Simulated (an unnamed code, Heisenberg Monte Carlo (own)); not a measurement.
# NaVSe2: checking a spin model with pencil and paper

Task: from a short table of exchange couplings for NaVSe2, derive the molecular field and what follows from it.

Program: the unnamed code. Level of theory: PBEsol with U = 1.92 eV on V d; plane-wave spin-polarised DFT, collinear, default PAW files, exchange couplings from one run's states. Results are calculated unless marked as measured.

In doubt: couplings from runs with rigid moments are approximate, which bears on exchange couplings and what follows from them.

## (1) The structure

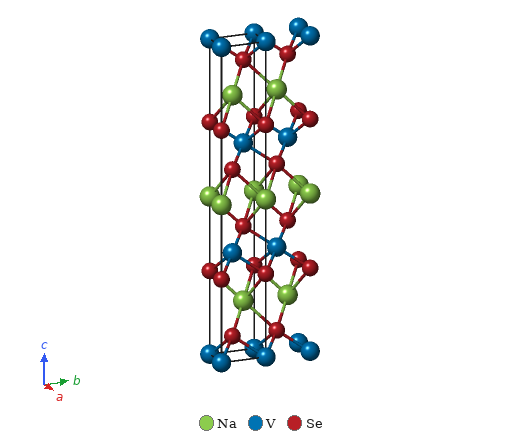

The starting structure, seen slightly off an axis (sodium green, vanadium blue, selenium red). 1×2×1 cells are drawn. This picture shows the conventional cell, with its axes. Bonds to atoms that aren't drawn are left out. Some periodic images of atoms are drawn too.

## (2) What the run gave

Contents of input.yaml:

```yaml
crystal:
  lattice:
    - [1.8815272839, 1.0863002839, 6.7705448474]
    - [-1.8815272839, 1.0863002839, 6.7705448474]
    - [0.0, -2.1726005677, 6.7705448474]
  atoms:
    - { symbol: Na, position: [0.5, 0.5, 0.5] }
    - { symbol: V, position: [0.0, 0.0, 0.0], spin: 1.9 }
    - { symbol: Se, position: [0.2638869, 0.2638869, 0.2638869] }
    - { symbol: Se, position: [0.7361131, 0.7361131, 0.7361131] }
magnetization:
  spin_polarized: true
kpoints:
  mp_grid: { grid: [10, 10, 10] }
  band_path:
    path:
      - [0.0, 0.0, 0.0]
      - [0.5, 0.5, 0.5]
      - [0.8161715945, 0.1838284055, 0.5]
      - [0.5, -0.1838284055, 0.1838284055]
      - [0.5, 0.0, 0.0]
      - [0.0, 0.0, 0.0]
      - [0.3419142027, -0.3419142027, 0.0]
    npoints: 11
hamiltonian:
  xc: pbesol
  hubbard:
    sites: [{ species: V, l: d, u_eff: 1.92, starting_ns: occupation_matrices }]
scf:
  occupations: { method: fermi_dirac, width: 0.05 }
  lower_state_search: "off"
output:
  write_bands: true
  eigenstates:
    nscf_kmesh: { grid: [10, 10, 10] }
    top_band: c54
    exchange_couplings: { magnetic: [{ species: V }] }
checkpoint:
  read: ground.run
```

Launch:

```sh
$ dft run input.yaml --threads 2 --pin off --max-ram 5120MiB --backend cpu --events-out ev --progress --plain --runs-dir out
```

Numbers of over 12 decimals in the logs are rounded to 6 here.

Log:

```text
Warning: crystal.symmetry: narrowed to the stabiliser of the occupation matrices — unitary ops 12 → 4; lowered by the specified shell (site 1, l: d); largest admitted image defect 6.7e-16, smallest excluded 4.8e-1 — at a splitting's scale: the group the occupation matrices' own texture admits
[...]
k-point 0 ↑: bands = [... 23 lower, 7.2825, 7.4070, 7.7175, 8.2800, 8.3096, 8.4325, 10.7890, 11.1403, ... 3 higher]
  k-point 1 ↑: bands = [... 23 lower, 6.9559, 7.2730, 7.7850, 7.8437, 8.1271, 8.8086, 10.3418, 10.9864, ... 3 higher]
  k-point 2 ↑: bands = [... 23 lower, 5.9444, 6.9898, 7.5099, 7.6631, 8.0693, 9.0330, 9.9061, 10.8201, ... 3 higher]
  k-point 281 ↓: bands = [... 23 lower, 6.3352, 8.1281, 8.1474, 9.9220, 10.6828, 11.1780, 12.0542, 12.0682, ... 3 higher]
Occupation matrices written to <dir>
[key lines of the parts left out:]
SCF converged after 21 iterations
Magnetization: 2.0002 μB (28.0001 up, 25.9999 down)
Free energy (F): -15211.529153 eV
Fermi energy:    8.451399 eV
```

Wall time 4.8 min (2 threads of Arm Neoverse V2, shared host); peak memory 2.7 GiB; 9.3 min of CPU time.

No rotation is typed; constrained moments failed or did not fit here, and the run fell back to rigid ones.

This run about the ferromagnetic state, at rigid moments, gave the couplings below. The convention is E = −Σ J_ij e_i·e_j over ordered pairs of unit vectors, so every pair counts twice and J > 0 favours parallel moments. The V atoms that carry the moments see the same couplings, so one of them stands for all; s is +1 for neighbours whose moment is parallel in this state and −1 for opposed ones.

```
distance (Å)  neighbours z   s  J (meV)
        3.76             2  +1     3.22
        3.76             4  +1     2.99
        6.52             4  +1    0.275
        6.52             2  +1   -0.188
        7.11             4  +1   0.0835
        7.11             2  +1   0.0177
        7.53             2  +1   0.0367
        7.53             4  +1   -0.283
        8.04             4  +1  -0.0728
        8.04             2  +1   0.0146
        8.88             4  +1    0.034
        8.88             4  +1   0.0226
        8.88             4  +1  0.00577
```

Shells beyond 8.88 Å are left out: from this cut on the running sum stays, over the next shells, within 2.5 % of the sum out to 11.3 Å, so closeness to the program's value is partly built in; the exercise shows the formula.

## (3) The molecular field

In mean field each spin sees h = 2 J₀ m along its own direction, with J₀ = Σ z s J (the 2 comes from counting each pair twice). For classical unit spins m = coth x − 1/x with x = h/k_BT, which is x/3 for small x, so order sets in at k_BT = 2 J₀/3.

| distance (Å) | z × s × J | term (meV) | running J₀ (meV) | 2 J₀/3k_B (K) |
| --- | --- | --- | --- | --- |
| 3.76 | 2 × (+1) × (3.22) | 6.44 | 6.44 | 49.8 |
| 3.76 | 4 × (+1) × (2.99) | 12.0 | 18.4 | 142 |
| 6.52 | 4 × (+1) × (0.275) | 1.1 | 19.5 | 151 |
| 6.52 | 2 × (+1) × (-0.188) | -0.376 | 19.1 | 148 |
| 7.11 | 4 × (+1) × (0.0835) | 0.334 | 19.5 | 151 |
| 7.11 | 2 × (+1) × (0.0177) | 0.0354 | 19.5 | 151 |
| 7.53 | 2 × (+1) × (0.0367) | 0.0734 | 19.6 | 151 |
| 7.53 | 4 × (+1) × (-0.283) | -1.13 | 18.4 | 143 |
| 8.04 | 4 × (+1) × (-0.0728) | -0.291 | 18.1 | 140 |
| 8.04 | 2 × (+1) × (0.0146) | 0.0292 | 18.2 | 141 |
| 8.88 | 4 × (+1) × (0.034) | 0.136 | 18.3 | 142 |
| 8.88 | 4 × (+1) × (0.0226) | 0.0904 | 18.4 | 142 |
| 8.88 | 4 × (+1) × (0.00577) | 0.0231 | 18.4 | 143 |

With k_B = 0.08617 meV/K: T = 2 × 18.42 / (3 × 0.08617) = 143 K. The program, summing all shells, gives 147 K.

## (4) Spin waves

A small precession e_i ∝ exp(iq·R_i) about the ferromagnet obeys ħω(q) = (2g/μ)[J(0) − J(q)], without damping, with g = 2, μ = 2.003 the moment in Bohr magnetons that a rotation carries, and J(q) = Σ J cos(q·R). At the point S0, q = (0.342, -0.342, 0.000) in fractions of the reciprocal vectors:

| distance (Å) | z | Σ cos(q·R) | (z − Σ cos) × J (meV) |
| --- | --- | --- | --- |
| 3.76 | 2 | -1.09 | 9.96 |
| 3.76 | 4 | -1.90 | 17.6 |
| 6.52 | 4 | 3.97 | 0.00716 |
| 6.52 | 2 | 1.97 | -0.00489 |
| 7.11 | 4 | 0.91 | 0.258 |
| 7.11 | 2 | -1.09 | 0.0547 |
| 7.53 | 2 | -0.81 | 0.103 |
| 7.53 | 4 | -2.16 | -1.74 |
| 8.04 | 4 | 1.19 | -0.204 |
| 8.04 | 2 | -0.81 | 0.0410 |
| 8.88 | 4 | -1.90 | 0.201 |
| 8.88 | 4 | 0.88 | 0.0705 |
| 8.88 | 4 | 1.17 | 0.0164 |

The sum is 26.4 meV, so ħω = 4 × 26.40 / 2.003 = 52.7 meV. The program's branch has 53.9 meV there.

## (5) Energies of other orders

The energy of a collinear order is −Σ z s J a spin, with the signs s of that order. Summed by program over every pair out to 11.3 Å, against the free energies of self-consistent runs at a smearing of 0.05 eV (meV a magnetic atom, above «ferro +»; q in fractions of the reciprocal vectors of the smallest cell):

| typed order | from the couplings | self-consistent | largest moment (μB) |
| --- | --- | --- | --- |
| antiferro q=(0,0,1/2) +− | 25.6 | 25.8 | 1.86 |

## (6) Summary of results

```
J₀ from the table                        : 18.4 meV
mean-field temperature by hand           : 143 K
mean-field temperature of the program    : 147 K
magnon at S0, by hand and by the program : 52.7 and 53.9 meV
```

What this shows: The table gives J₀ = 18.4 meV and a mean-field temperature of 143 K, 3.1 % from the program's value. Summed by distance, the neighbours at 3.76 Å support the order most, with 18.4 meV. The negative terms, 3 of 13, work against the order and lower J₀ by 1.80 meV together. The couplings miss the energies of the other orders by up to 1 %; leaving out the last 1 Å of pairs moves the sums by up to 0.271 meV. Fluctuations lower the estimate: 77.2 K by Tyablikov, 86.5 K by Monte Carlo (own code), smoothed heat-capacity peak and 37.2 K by its susceptibility peak, against 147 K in mean field.

Caveats: In sibling runs with other settings (strain; 5 of 5 at rigid moments) the mean-field temperature, where this order stays the lowest by its couplings, runs from 132 to 152 K; it is not, or not firmly, in 1 (biaxial strain -4 % (normal to the conventional c)). This exercise is set only for crystals whose listed pairs give the program's mean-field value within 4 %, so that agreement is no test of the method. Temperatures are for classical spins of fixed length. Couplings at rigid moments can miss size and sign. The cell is a computed entry of a database, at its computed volume; whether it is the phase that this substance takes at low temperature was not checked, so the results belong to this structure alone. The program's own search for lower states was off in the run that this rests on.

[Logs and program files are shortened in this print: banners, set-up blocks, solver, clock and traceback lines can be left out without a mark of their own.]

[Logs are printed without paths, hosts, clocks, repeated set-up lines and the standing remarks that a program may print on its own settings, such as how far it seeks lower states.]

[Hosts, paths, dates, database ids (printed as entryN), source tags and the programs' standing remarks are cut or masked in the printed files.]

[Where a cell is said to come from a database of computed structures, the database is the Materials Project.]
